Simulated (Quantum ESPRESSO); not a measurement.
# Rb₂Te: crystal structure

Rb₂Te (space group Fm3̄m, No. 225), a = 8.261 Å. The picture shows the structure after relaxing cell and atoms with LDA in Quantum ESPRESSO.

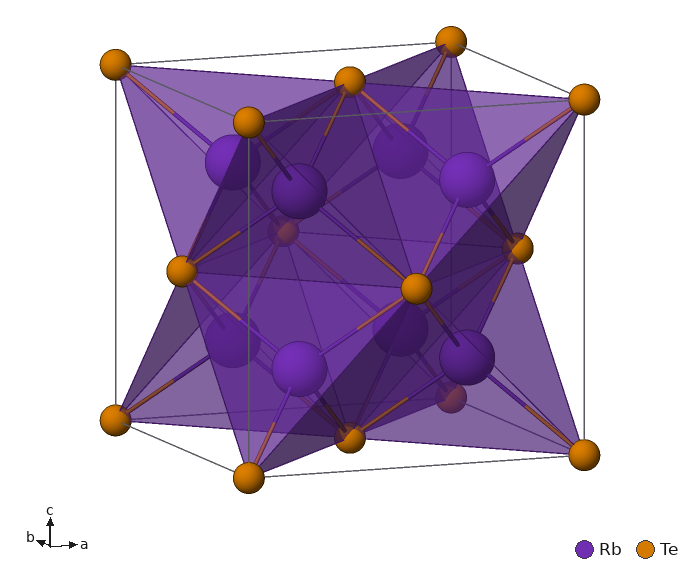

The Rb atoms sit inside the shaded polyhedra. The frame is the conventional cell.

Around each Rb lie four Te, at the corners of a regular tetrahedron, 3.58 Å away. The RbTe₄ tetrahedra share edges and corners with one another. Each Te is bound to eight Rb. The bonds link all atoms into one three-dimensional net.

With 4 formula units in a cell of 563.8 Å³ the density is 3.52 g/cm³. The structure is taken as given: this run doesn't tell whether it is the form that the compound takes at room conditions.

The run (Quantum ESPRESSO's pw.x, cell relaxation, LDA, Rb2Te, 3 atoms, k-mesh 6×6×6, cutoff 40 Ry) took 57 s on 4 MPI ranks of Arm Neoverse V2, shared host.

[This study's Quantum ESPRESSO runs used version 7.5.]
